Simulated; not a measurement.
# V_O (+1) in a 216-atom cell of MgO (Fm-3m), part 2 of 3

Aim: the structure, spin and electronic states of V_O in MgO (Fm-3m) with charge +1. The model is a cell of 216 host atoms with 1 O taken out.

Plane-wave PAW DFT, PBEsol and PBE0; relaxation and single points of a defect supercell at fixed charge in a uniform background.

So far: The structure; Geometry, PBEsol.

### 3. Single point on the relaxed structure

Level of this step: plane-wave PAW DFT, PBEsol; single point of a supercell at fixed charge in a uniform background.

The relaxed structure is kept and the sampling changed to a 2×2×2 shifted mesh. This run also reports how far each state near the gap is spread, and the spin density at the nuclei.

The sampling is now a 2×2×2 shifted mesh.

qp1_M1.semi/input.yaml

```yaml
crystal:
  checkpoint: "../qp1_M1.relax.run"
  host: checkpoint
total_charge: 1
basis:
  ecutwfc: 420
  xc_grid: 2
hamiltonian:
  xc: pbesol
kpoints:
  mp_grid: { grid: [2, 2, 2], shift: [0.5, 0.5, 0.5] }
magnetization:
  spin_polarized: true
  initial_magnetization: 1
  spin_locking: { lock_magnetization: hard }
scf:
  occupations: { method: fixed }
  max_iter: 100
output:
  forces: true
  charged_corrections:
    epsilon: 3.23
    static_epsilon: 10.09
    defect_position: [0.5, 0.5, 0.5]
  eigenvalues: true
  eigenstates: { localisation: true }
  populations: true
  efg: {}
  write_density: true
  write_potential: true
  volumetric_format: npy
checkpoint:
  read: "../qp1_M1.relax.run"
  write: "../qp1_M1.semi.run"
  compress: false
  write_wavefunctions: false
  write_every: 100000
```

The run is started by

```bash
$ dft run input.yaml --threads 10 --pin off --max-ram 65945MiB --backend cuda --events-out ev --progress --plain --runs-dir out
```

Numbers of over 12 decimals in the logs are rounded to 6 here.

Output:

```text
[...]
Warning: the atoms were moved onto the symmetric positions of the space group found under crystal.symmetry.tolerance 1.0e-5 (fractional; [...]
Warning: checkpoint.read: the run can stay near the saved state's solution: 212 site(s) moved relative to the saved geometry (max |Δs| = 9.172e-6 fractional); [...]
crystal.checkpoint: the structure is that of <dir>, a `relax` run, at its step 4: its result, under pbesol at a charge of 1 e; 215 atoms read, 0 with a starting moment; crystal.structure_sha256 for this input is
[...]
GPU FFT provider: cuFFT
GPU libraries: cuBLAS 13.8.2, cuFFT 12.4.0, cuSOLVER 12.3.4
Crystal: 215 atoms, lattice volume = 2003.011 Å³
Basis set: ecut = 420 eV, 39127 PW (Γ), exchange–correlation on 180×180×180 points (8 copies of the dense FFT grid, shifted against one another)
Bands: 1076, of which v1, the nominal top of the filled ones, is band 861 counted from 1 (860 counted from 0)
Symmetry: 48 space group operations
[...]
k-points: 1 of 8
[...]
Starting moments: Σ|m| = 1 μB on 215 of 215 sites; this step starts from the density that it was given
[...]
GPU buffer pool allocated for 729000 grid points (all kernels)
[...]
iter 1 solved again at ethr=1.65e-8 eV; its pass at ethr=3.10e-3 eV (dr2=2.85e-4 eV) is discarded
SCF iter   1: F=—  HF=-266839.789011 eV  |F-HF|=—  |Δ(HF+E_count)|=         —  Δρ=8.28e-6 (↑8.28e-6 ↓8.28e-6)  dr2=7.44e-9  dr2_m=1.26e-6  M=1.000 μB ∫|m|=1.042 μB  β_m=0.30  ethr=1.65e-8  ⟨swp⟩=3.0  Hψ=13571  notcnv=0  defer=424
eigensolver tolerance schedule: the retry pair's looser diagonalisation over-reported the residual by 38251.79 of it (diagonalisation noise at 0.26 of the residual, at the tolerance the schedule requests for it); [...]
[...]
SCF iter   2: F=—  HF=-266839.796053 eV  |F-HF|=—  |Δ(HF+E_count)|=   7.04e-3  Δρ=5.80e-6 (↑5.80e-6 ↓5.80e-6)  dr2=2.59e-9  dr2_m=6.16e-7  M=1.000 μB ∫|m|=1.042 μB  β_m=0.65  ethr=1.00e-12  ⟨swp⟩=15.0  Hψ=19384  notcnv=0
SCF iter   3: F=-266839.796054 eV  HF=-266839.796054 eV  |F-HF|=2.79e-9  |Δ(HF+E_count)|=   5.33e-7  Δρ=2.31e-7 (↑2.28e-7 ↓2.31e-7)  dr2=1.85e-9  dr2_m=2.38e-11  M=1.000 μB ∫|m|=1.042 μB  ethr=1.00e-12  ⟨swp⟩=7.0  Hψ=10120  notcnv=0
SCF 1 converged in 3 iterations: F = -266839.796054 eV  dr2 = 1.85e-9
[...]
SCF converged after 3 iterations
Magnetization: 1.0000 μB (861.0000 up, 860.0000 down)
Absolute magnetization: 1.0401 μB (∫|ρ↑−ρ↓|, with the PAW one-centre terms)
[...]
Per-site moments (μB) at R_I (Å): [(8.109813978904584e-7, 0.866948), (2.100756519219176e-6, 0.866177), (2.10075651956352e-6, 0.866177), [... 212 left out ...]
Free energy (F): -266839.796054 eV
[...]
Internal energy: -266839.796054 eV  (E = F + TS)
E sigma→0 (E₀):  -266839.796054 eV
Fermi energy:    9.968350 (↑ 9.968350, ↓ 8.019235) eV
[...]
--- Forces (eV/Å), atoms counted from 1 ---
  atom   1  Mg    -0.00000000     0.00000000     0.00000000
  atom   2  Mg    -0.00000000    -0.00055445    -0.00055445
  [... 103 atoms left out ...]
  atom 106  Mg     0.00026971     0.00000000     0.00000000
  atom 107  Mg    -0.00000000     0.00026971     0.00000000
  atom 108  Mg    -0.00000000     0.00000000     0.00026971
  [... 6 atoms left out ...]
  atom 115  Mg    -0.00000000     0.00000000    -0.00026971
  [... 1 atom left out ...]
  atom 117  O      0.00038005     0.00000000    -0.00038005
  atom 118  O      0.00000000     0.00038005    -0.00038005
  [... 11 atoms left out ...]
  atom 130  Mg     0.00000000    -0.00026971     0.00000000
  [... 11 atoms left out ...]
  atom 142  O     -0.00000000    -0.00038005    -0.00038005
  [... 34 atoms left out ...]
  atom 177  Mg    -0.00026971    -0.00000000     0.00000000
  [... 11 atoms left out ...]
  atom 189  O     -0.00038005    -0.00000000    -0.00038005
  [... 26 atoms left out ...]
  max |Σ_I F_I| component: 2.28e-18 eV/Å
--- PAW observables at the nuclei: V_zz in 10²¹ V/m², potentials from the cell's mean, atoms counted from 1 ---
  [... 210 lines on atoms farther from the defect left out ...]
  atom 106  Mg V_zz =    +1.132861   η = 0.0000   by run symmetry: allowed
            electrostatic potential = -1104.284663 V   contact ρ = 7762.530871 e/Å³   contact ρ_s (e/Å³): all electrons +0.270517, valence +0.269472
  atom 107  Mg V_zz =    +1.132861   η = 0.0000   by run symmetry: allowed
[...]
atom 108  Mg V_zz =    +1.132861   η = 0.0000   by run symmetry: allowed
[...]
atom 115  Mg V_zz =    +1.132861   η = 0.0000   by run symmetry: allowed
[...]
atom 117  O  V_zz =    +0.910691   η = 0.7260   by run symmetry: allowed
[...]
atom 118  O  V_zz =    +0.910691   η = 0.7260   by run symmetry: allowed
[...]
atom 130  Mg V_zz =    +1.132861   η = 0.0000   by run symmetry: allowed
[...]
atom 142  O  V_zz =    +0.910691   η = 0.7260   by run symmetry: allowed
[...]
atom 177  Mg V_zz =    +1.132861   η = 0.0000   by run symmetry: allowed
[...]
atom 189  O  V_zz =    +0.910691   η = 0.7260   by run symmetry: allowed
[...]
--- Charged-cell corrections in eV (Makov–Payne, q = +1.000 e, ε = 3.230 of the electrons, 10.090 with the ions) ---
[...]
E_corr1          = +0.501722  (monopole, q²α_M/2εL)
  F Makov-Payne    = n/a  (the rows are of the electrons' constant alone; dft place-levels tells what screens the charge)
[...]
--- Band table (eV) ---
[...]
--- Löwdin populations: 215 sites ---
  site symbol       q [e]    m [muB]
     0     Mg      8.4715     0.0000
     1     Mg      8.4715     0.0000
  [... 103 atoms left out ...]
   105     Mg      8.5433     0.0725
   106     Mg      8.5433     0.0725
   107     Mg      8.5433     0.0725
  [... 6 atoms left out ...]
   114     Mg      8.5433     0.0725
  [... 1 atom left out ...]
   116      O      7.3711     0.0188
   117      O      7.3711     0.0188
  [... 11 atoms left out ...]
   129     Mg      8.5433     0.0725
  [... 11 atoms left out ...]
   141      O      7.3711     0.0188
  [... 34 atoms left out ...]
   176     Mg      8.5433     0.0725
  [... 11 atoms left out ...]
   188      O      7.3711     0.0188
  [... 26 atoms left out ...]
  spilling = 0.009567 (of n_electrons = 1721.000000)
```

Elapsed: 14 s, on 1 × NVIDIA H100 80GB HBM3 with 10 threads of AMD EPYC 7R13 (Zen 3), shared host; peak memory 3.1 GiB; 92 s of CPU time.

The column dr2 measures how far the density is from self-consistency, as an energy; F and HF (Harris–Foulkes) agree once it is small.

Under PBEsol at a 2×2×2 shifted mesh the largest force component on this structure is 0.00 eV/Å.

States next to the filling edge at the first k-point, on the run's own zero (eigenstates.tsv). The participation number counts the atoms that a state is spread over, of 215; bands count from 0.

```csv
spin,band,energy (eV),occupation,participation,largest share on,share
down,854,7.856,1.00,85.6,O55,0.02
down,855,7.864,1.00,92.9,O5,0.02
down,856,7.864,1.00,92.9,O6,0.02
down,857,7.876,1.00,95.3,O13,0.02
down,858,8.019,1.00,110.1,O79,0.01
down,859,8.019,1.00,110.1,O30,0.01
down,860,11.304,0.00,14.1,Mg106,0.10
down,861,13.334,0.00,211.3,Mg106,0.01
down,862,14.090,0.00,158.6,Mg107,0.02
down,863,14.090,0.00,158.6,O117,0.02
down,864,14.342,0.00,159.9,O8,0.01
up,855,7.862,1.00,92.1,O5,0.02
up,856,7.862,1.00,92.1,O6,0.02
up,857,7.875,1.00,94.9,O13,0.02
up,858,8.018,1.00,109.4,O78,0.01
up,859,8.018,1.00,109.4,O13,0.01
up,860,9.968,1.00,14.1,Mg106,0.10
up,861,13.292,0.00,212.2,Mg106,0.01
up,862,13.982,0.00,84.1,Mg106,0.05
up,863,13.982,0.00,84.1,Mg107,0.04
up,864,14.289,0.00,99.3,Mg106,0.03
up,865,14.370,0.00,57.9,Mg106,0.04
```

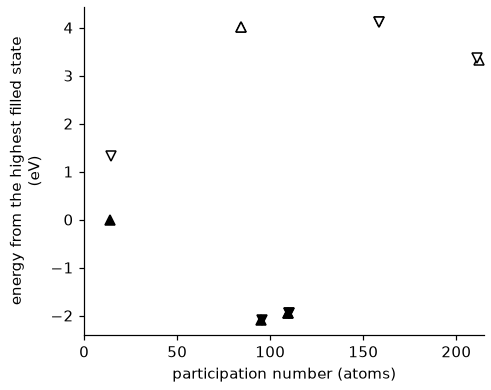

States next to the filling edge at the first k-point: energy against spread. Filled marks are occupied, open marks empty; triangles up and down are the spins.

Under PBEsol at the first k-point of a 2×2×2 shifted mesh, the highest filled state is spin up, spread over 14 of 215 atoms, and the lowest empty one, 1.34 eV above it, is spin down, spread over 14 of 215 atoms.

Valence electrons by atom (Löwdin), nearest atoms first, with the excess over far atoms of the same element, which can also hold differences between inequivalent host sites (the log counts sites from 0):

```
 atom  distance from the centre (Å)  electrons  excess
Mg115                          2.20      8.543   0.072
Mg107                          2.20      8.543   0.072
Mg177                          2.20      8.543   0.072
Mg106                          2.20      8.543   0.072
Mg130                          2.20      8.543   0.072
Mg108                          2.21      8.543   0.072
 O118                          2.94      7.371  -0.005
 O117                          2.94      7.371  -0.005
```

The largest moments in the atoms' spheres: O117 0.02, O110 0.02, O132 0.02, O180 0.02, O181 0.02, O189 0.02 μB.

Contact couplings A = (2/3) μ0 ge μB gN μN ρs / (2S h), for each element's most abundant magnetic isotope:

```
atom  isotope  distance from the centre (Å)  contact spin density (e/Å³)  A (MHz)
O109      17O                          2.94                        0.131    -11.8
O110      17O                          2.94                        0.131    -11.8
O111      17O                          2.94                        0.131    -11.8
O117      17O                          2.94                        0.131    -11.8
O118      17O                          2.94                        0.131    -11.8
O132      17O                          2.94                        0.131    -11.8
O134      17O                          2.94                        0.131    -11.8
O142      17O                          2.94                        0.131    -11.8
O180      17O                          2.94                        0.131    -11.8
O181      17O                          2.94                        0.131    -11.8
```

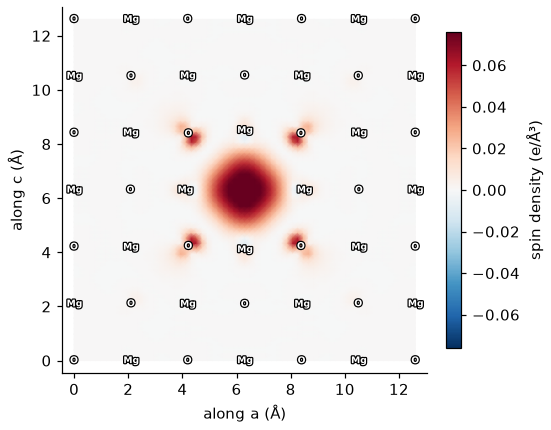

Spin density in the ac plane at fractional y = 0.500, through the centre, with atoms of Mg and O within 0.45 Å of it.

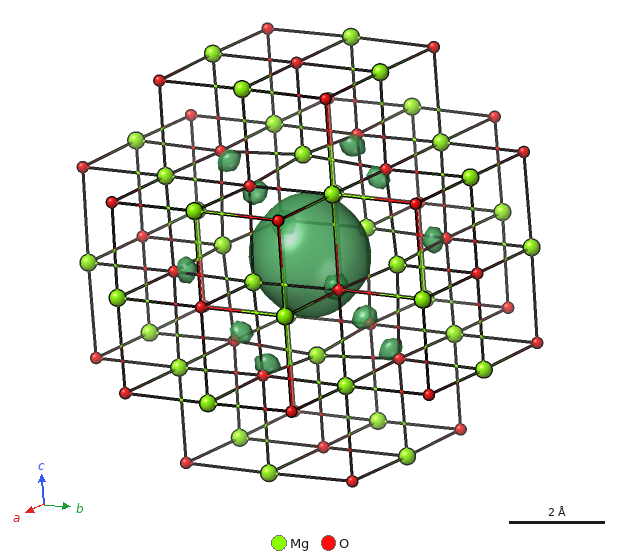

Surface of spin density = 0.032 e/Å³, which holds about 50 % of the integral of its size. Atoms within 5.5 Å of the centre are drawn.

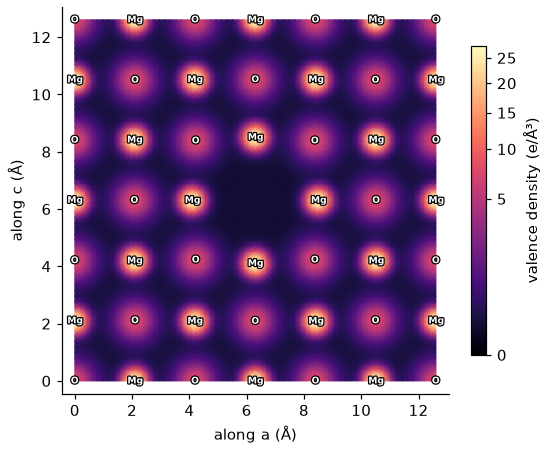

Valence density in the ac plane at fractional y = 0.500, through the centre, with atoms of Mg and O within 0.45 Å of it. It is the smooth field of the valence electrons, not physical close to the nuclei. The colour scale is stretched toward low values.

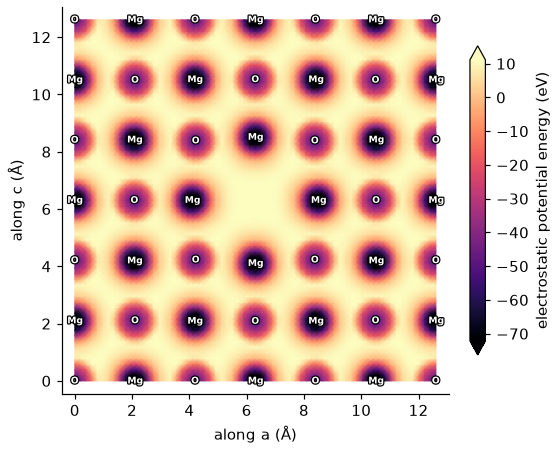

Electrostatic potential energy in the ac plane at fractional y = 0.500, through the centre, with atoms of Mg and O within 0.45 Å of it. With pseudopotentials it is smooth inside the atoms' cores, unlike the true potential.

### 4. Relaxation, PBE0

A change of functional changes the forces, most of all where a carrier localises, so the structure is relaxed again under PBE0.

The sampling is now the zone centre alone.

qp1_M1.hrelax/input.yaml

```yaml
crystal:
  checkpoint: "../qp1_M1.relax.run"
  host: checkpoint
total_charge: 1
basis:
  ecutwfc: 420
  xc_grid: 2
hamiltonian:
  xc: pbe0
kpoints:
  mp_grid: { grid: [1, 1, 1] }
magnetization:
  spin_polarized: true
  initial_magnetization: 1
  spin_locking: { lock_magnetization: hard }
scf:
  occupations: { method: fixed }
  max_iter: 100
output:
  forces: true
  charged_corrections:
    epsilon: 3.23
    static_epsilon: 10.09
    defect_position: [0.5, 0.5, 0.5]
relax:
  f_tol: 0.02
  max_steps: 40
  escape_saddle: false
checkpoint:
  read: "../qp1_M1.relax.run"
  write: "../qp1_M1.hrelax.run"
  compress: false
  write_wavefunctions: true
  write_every: 100000
```

Output:

```text
[...]
Warning: checkpoint.read: hamiltonian.xc differs: saved pbesol, current pbe0; the SCF iterates under this deck's functional from the saved state
[...]
davidson cushion auto → on  (no smearing: the cushion is to keep the highest requested band from converging to the state above it; pin scf.eigensolver.cushion to override)
[...]
GPU FFT provider: cuFFT
GPU libraries: cuBLAS 13.8.2, cuFFT 12.4.0, cuSOLVER 12.3.4
Crystal: 215 atoms, lattice volume = 2003.011 Å³
Basis set: ecut = 420 eV, 39127 PW (Γ), exchange–correlation on 180×180×180 points (8 copies of the dense FFT grid, shifted against one another)
Bands: 1076, of which v1, the nominal top of the filled ones, is band 861 counted from 1 (860 counted from 0)
Symmetry: 48 space group operations
[...]
k-points: 1
[...]
GPU buffer pool allocated for 729000 grid points (all kernels)
[...]
--- Relaxed structure (3 steps of the walk, 3 accepted, 0 SCFs on fresh bases) ---
  F+E_penalty+E_count = -268856.06285237 eV   max|allowed force component| = 9.072e-3 eV/Å
  atoms:
    - { symbol: Mg, position: [-1.2484183180985825e-17, 5.3358648673626484e-5, -0.000330] }
    - { symbol: Mg, position: [1.2957298422744341e-17, 0.166630, 0.166247] }
    [... 103 atoms left out ...]
    - { symbol: Mg, position: [0.324819, 0.500053, 0.499670] }
    - { symbol: Mg, position: [0.5, 0.324872, 0.499670] }
    - { symbol: Mg, position: [0.5, 0.500053, 0.324489] }
    [... 6 atoms left out ...]
    - { symbol: Mg, position: [0.5, 0.500053, 0.674851] }
    [... 1 atom left out ...]
    - { symbol: O, position: [0.335112, 0.500053, 0.664558] }
    - { symbol: O, position: [0.5, 0.335165, 0.664558] }
    [... 11 atoms left out ...]
    - { symbol: Mg, position: [0.5, 0.675234, 0.499670] }
    [... 11 atoms left out ...]
    - { symbol: O, position: [0.5, 0.664942, 0.664558] }
    [... 34 atoms left out ...]
    - { symbol: Mg, position: [0.675181, 0.500053, 0.499670] }
    [... 11 atoms left out ...]
    - { symbol: O, position: [0.664888, 0.500053, 0.664558] }
    [... 26 atoms left out ...]
[key lines of the parts left out:]
Magnetization: 1.0000 μB (861.0000 up, 860.0000 down)
Free energy (F): -268856.062852 eV
Fermi energy:    8.957997 (↑ 8.957997, ↓ 6.536961) eV
```

The job ended after 77 s (1 × NVIDIA H100 80GB HBM3 with 10 threads; peak memory 5.3 GiB).

The steps of the relaxation:

| step | energy less that of the first step (eV) | largest force component (eV/Å) |
| --- | --- | --- |
| 1 | 0.0000 | 0.1094 |
| 2 | -0.0021 | 0.0309 |
| 3 | -0.0024 | 0.0091 |

Forces are held to the 48 operations that the run works with; a distortion that breaks them can't arise in this run.

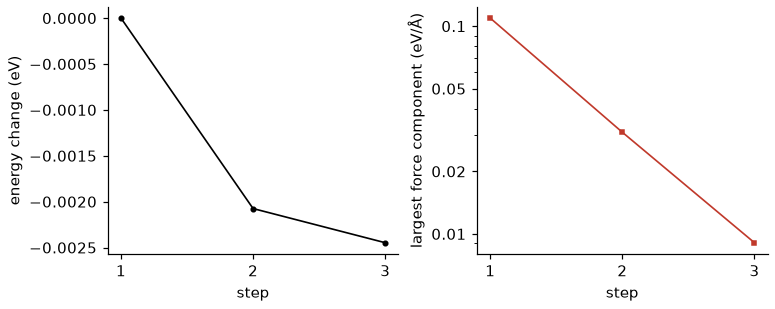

Energy and largest force along the relaxation.

The largest force component ends at 0.0091 eV/Å, within the tolerance of 0.02 eV/Å. The energy fell by 0.00 eV.

The atoms nearest to the centre after the run:

```
 atom  distance (Å)
Mg115         2.204
Mg107         2.208
Mg106         2.208
Mg177         2.208
Mg130         2.209
Mg108         2.212
 O118         2.936
 O117         2.937
 O189         2.937
 O142         2.937
 O109         2.939
 O180         2.939
 O132         2.940
 O204         2.940
 O111         2.942
 O110         2.942
```

### 5. Single point

This run also reports how far each state near the gap is spread, and the spin density at the nuclei.

qp1_M1.hyb/input.yaml

```yaml
crystal:
  checkpoint: "../qp1_M1.hrelax.run"
  host: checkpoint
total_charge: 1
basis:
  ecutwfc: 420
  xc_grid: 2
hamiltonian:
  xc: pbe0
kpoints:
  mp_grid: { grid: [1, 1, 1] }
magnetization:
  spin_polarized: true
  initial_magnetization: 1
  spin_locking: { lock_magnetization: hard }
scf:
  occupations: { method: fixed }
  max_iter: 100
output:
  forces: true
  charged_corrections:
    epsilon: 3.23
    static_epsilon: 10.09
    defect_position: [0.5, 0.5, 0.5]
  eigenvalues: true
  eigenstates: { localisation: true }
  populations: true
  efg: {}
  write_density: true
  write_potential: true
  volumetric_format: npy
checkpoint:
  read: "../qp1_M1.hrelax.run"
  write: "../qp1_M1.hyb.run"
  compress: false
  write_wavefunctions: false
  write_every: 100000
```

Output:

```text
[...]
GPU FFT provider: cuFFT
GPU libraries: cuBLAS 13.8.2, cuFFT 12.4.0, cuSOLVER 12.3.4
Crystal: 215 atoms, lattice volume = 2003.011 Å³
Basis set: ecut = 420 eV, 39127 PW (Γ), exchange–correlation on 180×180×180 points (8 copies of the dense FFT grid, shifted against one another)
Bands: 1076, of which v1, the nominal top of the filled ones, is band 861 counted from 1 (860 counted from 0)
Symmetry: 48 space group operations
[...]
k-points: 1
[...]
Stability of the state it starts from, as read at its close in the collinear treatment: not read, because the functional holds exact exchange (a hybrid, or Hartree-Fock), whose exchange loop this test does not read (fock_operator); its run was given moments
[...]
GPU buffer pool allocated for 729000 grid points (all kernels)
[...]
Frozen-core exchange: fock
[...]
atom 189  O  V_zz =    +0.888826   η = 0.8144   by run symmetry: allowed
[...]
E_corr1          = +0.501722  (monopole, q²α_M/2εL)
[...]
--- Band table (eV) ---
[...]
--- Löwdin populations: 215 sites ---
  site symbol       q [e]    m [muB]
     0     Mg      8.4393     0.0001
     1     Mg      8.4393     0.0000
  [... 103 atoms left out ...]
   105     Mg      8.5089     0.0744
   106     Mg      8.5089     0.0744
   107     Mg      8.5089     0.0744
  [... 6 atoms left out ...]
   114     Mg      8.5089     0.0744
  [... 1 atom left out ...]
   116      O      7.4140     0.0177
   117      O      7.4140     0.0177
  [... 11 atoms left out ...]
   129     Mg      8.5089     0.0744
  [... 11 atoms left out ...]
   141      O      7.4140     0.0177
  [... 34 atoms left out ...]
   176     Mg      8.5089     0.0744
  [... 11 atoms left out ...]
   188      O      7.4140     0.0177
  [... 26 atoms left out ...]
  spilling = 0.008985 (of n_electrons = 1721.000000)
[key lines of the parts left out:]
Magnetization: 1.0000 μB (861.0000 up, 860.0000 down)
Free energy (F): -268856.062852 eV
Fermi energy:    8.957997 (↑ 8.957997, ↓ 6.536961) eV
```

Wall time 43 s (1 × NVIDIA H100 80GB HBM3 with 10 threads); peak memory 4.7 GiB.

Under PBE0 at the zone centre alone, the highest filled state is spin up, spread over 13 of 215 atoms, and the lowest empty one, 3.15 eV above it, is spin down, spread over 14 of 215 atoms.

The largest moments in the atoms' spheres: O134 0.02, O142 0.02, O118 0.02, O204 0.02, O111 0.02, O189 0.02 μB.

Contact couplings A = (2/3) μ0 ge μB gN μN ρs / (2S h), for each element's most abundant magnetic isotope:

```csv
atom,isotope,distance from the centre (Å),contact spin density (e/Å³),A (MHz)
O109,17O,2.94,0.149,-13.4
O110,17O,2.94,0.149,-13.4
O111,17O,2.94,0.149,-13.4
O117,17O,2.94,0.149,-13.4
O118,17O,2.94,0.149,-13.4
```

[end of part 2 of 3]

[Logs are printed without paths, hosts, clocks, repeated set-up lines and the standing remarks that a program may print on its own settings, such as how far it seeks lower states.]

[Hosts, paths, dates, database ids (printed as entryN), source tags and the programs' standing remarks are cut or masked in the printed files.]

[A defect's name tells the site on which it was built; relaxed atoms can leave that site.]

[For some hosts the program warned that the k-mesh of the response run may be too coarse for force constants and the static dielectric constant; such warnings are not shown here.]
